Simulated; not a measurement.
Below: the site moment of EuAl2Si2, space group P-3m1.

Computed with an electronic-structure code: PBE with U = 6 eV on Eu f; plane-wave spin-polarised DFT, collinear, default PAW files, self-consistent single point. Run with cutoff 420 eV, 12×6×6 k-mesh, Fermi-Dirac occupations, smearing width 0.1 eV, initial order antiferro q=(0,1/2,0) +-, supercell matrix ([1, 0, 0], [0, 2, 0], [0, 0, 1]), start orbitals atoms, starting moments 7 -7 0 0 0 0 0 0 0 0 μB. The program's warnings: filled band counts differ across k points and stability check not made. Functional: PBE with U = 6 eV on Eu f. The state is antiferromagnetic and need not be the lowest. The cell is a database entry; whether it is the phase that this substance takes at low temperature was not checked, so the results belong to this structure alone. The 4f shell is half filled, so it carries no orbital moment to first order.

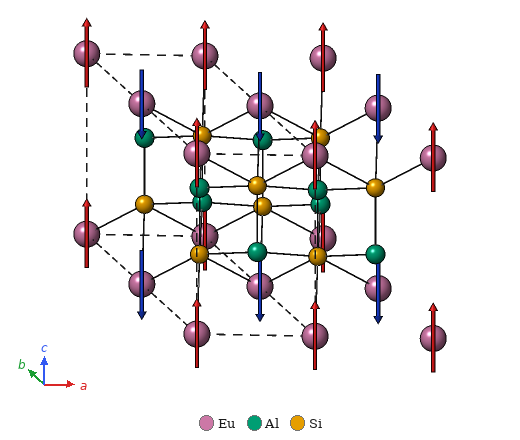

Site moment as arrows, the longest 6.87 μB. Up and down stand for the sign. Arrows give size and sign along the axis of quantisation, drawn up and down the page. The two directions have two colours. Bonds to atoms that aren't drawn are left out. 2×1×1 cells are drawn. Some periodic images of atoms are drawn too.

What are the main numbers here, and why do they look so?

Of the site moment by atom, the largest in size is -6.87 μB, on Eu2. By Hund's rule a half-filled 4f shell holds seven parallel spins, so Eu carries about 7 μB. Opposed moments of equal size cancel, so the cell has no net moment. Symmetry leaves 3 kinds of site among the 10 atoms, and equivalent atoms carry values of equal size.

Site moment by atom:

| atom | site moment (μB) |
| --- | --- |
| Eu1 | 6.87 |
| Eu2 | -6.87 |
| Al3 | 0.00 |
| Al4 | 0.00 |
| Al5 | 0.00 |
| Al6 | 0.00 |
| Si7 | 0.00 |
| Si8 | 0.00 |
| Si9 | 0.00 |
| Si10 | 0.00 |

Measured cost: 2.5 min on 4 threads of Arm Neoverse V2, shared host (SCF, PBE+U, spin-polarised, EuAl2Si2, 10 atoms, k-mesh 12×6×6, cutoff 420 eV).

[Hosts, paths, dates, database ids (printed as entryN), source tags and the programs' standing remarks are cut or masked in the printed files.]

[Where a cell is said to come from a database of computed structures, the database is the Materials Project.]
